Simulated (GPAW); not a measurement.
## MgO (Fm-3m): refractive index against wavelength

The refractive index of MgO (Fm-3m) below the direct gap (4.72 eV on the mesh) is read from one computed spectrum, n = √(Re ε).

Cell: a, b, c = 2.982, 2.982, 2.982 Å (primitive vectors), 2 atoms.

Method: GPAW 26.7.0, PBE, RPA, k-mesh 15×15×15, local fields up to 50 eV, Lorentzian half width 0.12 eV.

Launch of the response step: `OMP_NUM_THREADS=1 python df.py`. The run took 45 s, its band step included, on 1 thread of Arm Neoverse V1, on a shared host.

| wavelength (nm) | photon energy E (eV) | n |
| --- | --- | --- |
| 1064 | 1.165 | 1.7507 |
| 850 | 1.459 | 1.7554 |
| 700 | 1.771 | ? |
| 633 | 1.959 | 1.7663 |
| 532 | 2.331 | 1.7771 |
| 450 | 2.755 | 1.7927 |
| 405 | 3.061 | 1.8067 |

In the single-oscillator model n² − 1 = E₀E_d/(E₀² − E²), so 1/(n² − 1) = E₀/E_d − E²/(E₀E_d) is linear in E².

Working, on the rows shown:

| x = E² (eV²) | y = 1/(n² − 1) |
| --- | --- |
| 1.35784 | 0.484273 |
| 2.12762 | 0.480439 |
| 3.83641 | 0.471739 |
| 5.43137 | 0.463374 |
| 7.59115 | 0.451717 |
| 9.37179 | 0.441664 |

Means: x̄ = 4.9527, ȳ = 0.46553. Σ(x − x̄)(y − ȳ) = -0.2594, Σ(x − x̄)² = 48.87. Slope = -0.2594 / 48.87 = -0.005307; intercept = ȳ − slope · x̄ = 0.49182. Turned back into n, the line misses the rows shown by at most 0.00059.

Task: Predict the last column of the withheld row from the fit.

Result: At x = 3.1372 the line gives y = 0.47517, that is 1.7620. The run gave 1.7618, so the interpolation is off by 0.00016, 0.3 % of the range in the table.

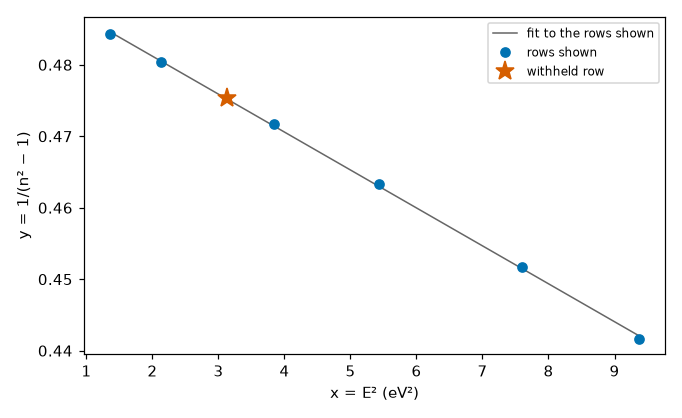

Refitted with all rows, the slope is -0.005311 and the intercept 0.49186. These give E₀ = √(intercept/−slope) = 9.62 eV and E_d = E₀/intercept = 19.6 eV; E₀ is 2.0 times the direct gap. The electronic limit at long wavelengths, without lattice vibrations, is n = √(1 + 1/intercept) = 1.742. The cell comes from an older database entry, whose edges can be off by a per cent or so. Excitons are left out; PBE gaps are as a rule too small. The values come from a sum over the points of one k-mesh and carry its error, which grows as the direct gap shrinks. This version of GPAW has incomplete matrix elements in the optical limit, which can lower ε − 1 by up to a tenth where first-row anions or d states rule. The local-field cutoff holds few shells of reciprocal vectors for this small cell, so ε∞ can read a few per cent high.
